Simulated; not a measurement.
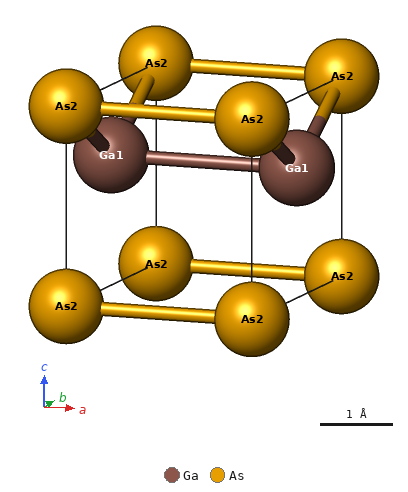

Figure 1. The input geometry of the first run (ball-and-stick view of the cell of the calculation, seen slightly off an axis; atoms are numbered from 1 in the order of the input).

# What a change does: single-point calculation on GaAs

System: GaAs (Pm, 2 atoms in the cell).
Method of the first run: DFT PBE, scalar-relativistic, plane waves, PAW, no spin polarisation.

The structure derives from a Materials Project entry. Text and figures count atoms from 1; the logs count them from 0 in places.

Input, the first run:
```yaml
crystal:
  lattice:
    - [2.675063, 0.0, -0.05350126]
    - [0.0, 5.269478, 0.0]
    - [-0.056442, 0.0, 2.8221]
  atoms:
    - { symbol: Ga, position: [0.0, 0.5, 0.649387] }
    - { symbol: As, position: [0.0, 0.0, 0.000613] }
basis:
  ecutwfc: 420
kpoints:
  mp_grid: { grid: [18, 10, 16] }
hamiltonian:
  xc: pbe
scf:
  occupations: { method: gaussian, width: 0.15 }
output:
  forces: true
  stress: true
  eigenvalues: true
```

Launched with:
```bash
dft run input.yaml --threads 1 --pin off --max-ram 2560MiB --backend cpu --events-out ev --progress --plain --runs-dir out
```

Hardware: 1 thread of AMD EPYC (Zen 3), 189 GiB of memory available, shared host.

Output, shortened to warnings, some set-up lines, iterations and results (the first run):
```
Basis set: ecut = 420 eV, 775 PW (Γ), exchange–correlation on 36×72×40 points (8 copies of the dense FFT grid, shifted against one another)
Symmetry: 2 space group operations
k-points: 876 of 2880 (time reversal used)
Initial density: superposition of atomic densities (neutral atoms: chi_scale 0, normalization atom), corrected by the library's trained network
[...]
SCF iter   1: F=—  HF=-8638.960980 eV  |F-HF|=—  |Δ(HF+E_count)|=         —  Δρ=1.30e-3  dr2=5.30e-4  ethr=1.77e-3  ⟨swp⟩=5.0  Hψ=67827  notcnv=0
SCF iter   2: F=—  HF=-8638.960631 eV  |F-HF|=—  |Δ(HF+E_count)|=   3.49e-4  Δρ=8.67e-4  dr2=2.50e-4  ethr=1.89e-6  ⟨swp⟩=1.8  Hψ=25872  notcnv=0
SCF iter   3: F=—  HF=-8638.960672 eV  |F-HF|=—  |Δ(HF+E_count)|=   4.06e-5  Δρ=3.40e-4  dr2=2.64e-5  ethr=8.92e-7  ⟨swp⟩=2.0  Hψ=27927  notcnv=0
SCF iter   4: F=—  HF=-8638.960640 eV  |F-HF|=—  |Δ(HF+E_count)|=   3.21e-5  Δρ=1.59e-4  dr2=5.23e-6  ethr=9.45e-8  ⟨swp⟩=2.0  Hψ=27772  notcnv=0
SCF iter   5: F=—  HF=-8638.960640 eV  |F-HF|=—  |Δ(HF+E_count)|=   3.59e-7  Δρ=5.78e-5  dr2=1.26e-6  ethr=1.87e-8  ⟨swp⟩=2.0  Hψ=26880  notcnv=0
SCF iter   6: F=—  HF=-8638.960640 eV  |F-HF|=—  |Δ(HF+E_count)|=   6.29e-8  Δρ=3.26e-5  dr2=1.93e-7  ethr=4.51e-9  ⟨swp⟩=2.0  Hψ=23320  notcnv=0
SCF iter   7: F=-8638.960640 eV  HF=-8638.960640 eV  |F-HF|=4.60e-9  |Δ(HF+E_count)|=   1.18e-7  Δρ=7.20e-6  dr2=2.25e-8  ethr=3.57e-10  ⟨swp⟩=5.4  Hψ=68398  notcnv=0
SCF 1 converged in 7 iterations: F = -8638.960640 eV  dr2 = 2.25e-8
SCF converged after 7 iterations
Free energy (F): -8638.960640 eV
Harris-Foulkes:  -8638.960640 eV  (|F-HF|=4.60e-9)
Internal energy: -8638.947969 eV  (E = F + TS)
E sigma→0 (E₀):  -8638.954304 eV
Entropy (-TS):   -0.012671 eV (-6.336 meV/atom)
Fermi energy:    10.173341 eV
--- Per-component energies (eV) ---
  E_band       = -263.602102
  E_kinetic    = 216.782969
  E_local      = -3399.805107  (includes V_loc(G=0)·N_el)
  E_nonlocal   = -248.348670
  E_hartree    = 1739.066822
  E_xc         = -148.380310
  E_vxc        = -137.095626  (∫ρ·V_xc dr)
  E_paw        = -3820.458628  (= ΣΔE_a)
  E_vpaw       = -173.269420  (= ΣTr[D̂ρ^β])
  E_aug_tail   = -0.000103  (compensation charges beyond the density's cutoff)
  E_ewald      = -2977.804943
  E_smearing   = -0.012671  (= −TS)
  E_closure    = -0.000000  (closes the sum)
  Σ components = -8638.960640   (vs F -8638.960640, Δ=0.00e0)
--- Forces (eV/Å), atoms counted from 1 ---
  atom   1  Ga     0.00665789     0.00000000     0.04736279
  atom   2  As    -0.00665825     0.00000000    -0.04735985
  max |Σ_I F_I| component: 2.95e-6 eV/Å
--- Stress (GPa, compression-positive) ---
        0.668065       0.000000       0.099277
        0.000000      -0.232620       0.000000
        0.099277       0.000000      -0.621008
  P = ⅓ Tr σ = -0.0619 GPa (-0.619 kbar)
```

The input of the second run differs as follows (lines with − go, lines with + come):
```diff
-    - [2.675063, 0.0, -0.05350126]
+    - [2.675063, 0.0, 0.013375315]
-    - [-0.056442, 0.0, 2.8221]
+    - [0.0141105, 0.0, 2.8221]
```

What does this change do to the results?

With the same functional and potentials, the second run lies 0.15 meV per atom lower. The number of SCF iterations is the same. The plane waves at Γ go from 775 to 781.

Output, shortened to warnings, some set-up lines, iterations and results (the second run):
```
Basis set: ecut = 420 eV, 781 PW (Γ), exchange–correlation on 36×72×40 points (8 copies of the dense FFT grid, shifted against one another)
Symmetry: 2 space group operations
k-points: 876 of 2880 (time reversal used)
Initial density: superposition of atomic densities (neutral atoms: chi_scale 0, normalization atom), corrected by the library's trained network
[...]
SCF iter   1: F=—  HF=-8638.961280 eV  |F-HF|=—  |Δ(HF+E_count)|=         —  Δρ=1.28e-3  dr2=5.16e-4  ethr=1.77e-3  ⟨swp⟩=5.0  Hψ=67925  notcnv=0
SCF iter   2: F=—  HF=-8638.960928 eV  |F-HF|=—  |Δ(HF+E_count)|=   3.52e-4  Δρ=8.58e-4  dr2=2.44e-4  ethr=1.84e-6  ⟨swp⟩=1.8  Hψ=26272  notcnv=0
SCF iter   3: F=—  HF=-8638.960970 eV  |F-HF|=—  |Δ(HF+E_count)|=   4.29e-5  Δρ=3.39e-4  dr2=2.74e-5  ethr=8.70e-7  ⟨swp⟩=2.0  Hψ=27919  notcnv=0
SCF iter   4: F=—  HF=-8638.960937 eV  |F-HF|=—  |Δ(HF+E_count)|=   3.32e-5  Δρ=1.58e-4  dr2=5.25e-6  ethr=9.79e-8  ⟨swp⟩=2.0  Hψ=27789  notcnv=0
SCF iter   5: F=—  HF=-8638.960938 eV  |F-HF|=—  |Δ(HF+E_count)|=   2.81e-7  Δρ=6.00e-5  dr2=1.31e-6  ethr=1.88e-8  ⟨swp⟩=2.0  Hψ=26423  notcnv=0
SCF iter   6: F=—  HF=-8638.960938 eV  |F-HF|=—  |Δ(HF+E_count)|=   8.09e-8  Δρ=3.33e-5  dr2=1.96e-7  ethr=4.69e-9  ⟨swp⟩=2.0  Hψ=23342  notcnv=0
SCF iter   7: F=-8638.960938 eV  HF=-8638.960938 eV  |F-HF|=5.68e-9  |Δ(HF+E_count)|=   1.13e-7  Δρ=7.17e-6  dr2=2.16e-8  ethr=3.57e-10  ⟨swp⟩=5.4  Hψ=68537  notcnv=0
SCF 1 converged in 7 iterations: F = -8638.960938 eV  dr2 = 2.16e-8
SCF converged after 7 iterations
Free energy (F): -8638.960938 eV
Harris-Foulkes:  -8638.960938 eV  (|F-HF|=5.68e-9)
Internal energy: -8638.948092 eV  (E = F + TS)
E sigma→0 (E₀):  -8638.954515 eV
Entropy (-TS):   -0.012845 eV (-6.423 meV/atom)
Fermi energy:    10.168854 eV
--- Per-component energies (eV) ---
  E_band       = -263.757900
  E_kinetic    = 216.786440
  E_local      = -3400.863818  (includes V_loc(G=0)·N_el)
  E_nonlocal   = -248.352848
  E_hartree    = 1739.514694
  E_xc         = -148.381749
  E_vxc        = -137.097203  (∫ρ·V_xc dr)
  E_paw        = -3820.453088  (= ΣΔE_a)
  E_vpaw       = -173.260015  (= ΣTr[D̂ρ^β])
  E_aug_tail   = -0.000110  (compensation charges beyond the density's cutoff)
  E_ewald      = -2977.197614
  E_smearing   = -0.012845  (= −TS)
  E_closure    = 0.000000  (closes the sum)
  Σ components = -8638.960938   (vs F -8638.960938, Δ=0.00e0)
--- Forces (eV/Å), atoms counted from 1 ---
  atom   1  Ga    -0.00186120    -0.00000000     0.04690129
  atom   2  As     0.00186129     0.00000000    -0.04689780
  max |Σ_I F_I| component: 3.49e-6 eV/Å
--- Stress (GPa, compression-positive) ---
        0.719160      -0.000000      -0.003459
       -0.000000      -0.273467      -0.000000
       -0.003459      -0.000000      -0.573129
  P = ⅓ Tr σ = -0.0425 GPa (-0.425 kbar)
```

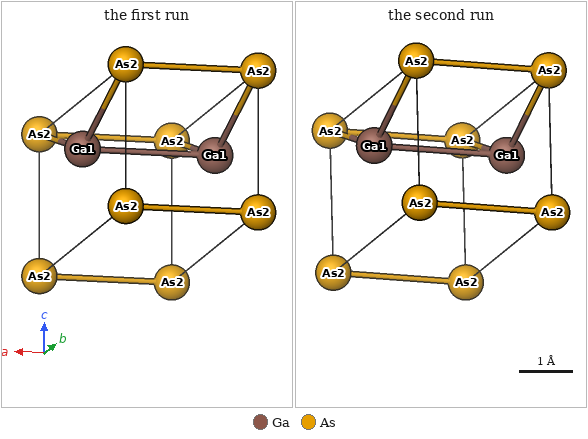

Figure 2. The two input geometries at one scale (ball-and-stick view of the cell of the calculation, seen at an oblique angle). No atom moves by more than 0.005 Å relative to the cell. The drawn cell changes at constant volume: a 2.676 → 2.675 Å (0.0 %), b stays at 5.269 Å, c 2.823 → 2.822 Å (0.0 %), β 92.3° → 89.4°.

The two runs side by side:

| quantity | the first run | the second run |
| --- | --- | --- |
| outcome | converged | converged |
| free energy per atom (eV) | −4319.4803 | −4319.4805 |
| energy per atom, smearing taken to zero (eV) | −4319.4772 | −4319.4773 |
| gap on the mesh (eV) | 0.00 | 0.00 |
| pressure (GPa) | −0.06 | −0.04 |
| volume per atom (Å³) | 19.88 | 19.89 |
| largest force (eV/Å) | 0.048 | 0.047 |
| SCF iterations | 7 | 7 |
| irreducible k-points | 876 | 876 |
| plane waves at Γ | 775 | 781 |
| wall time (shared host) | 78 s | 67 s |
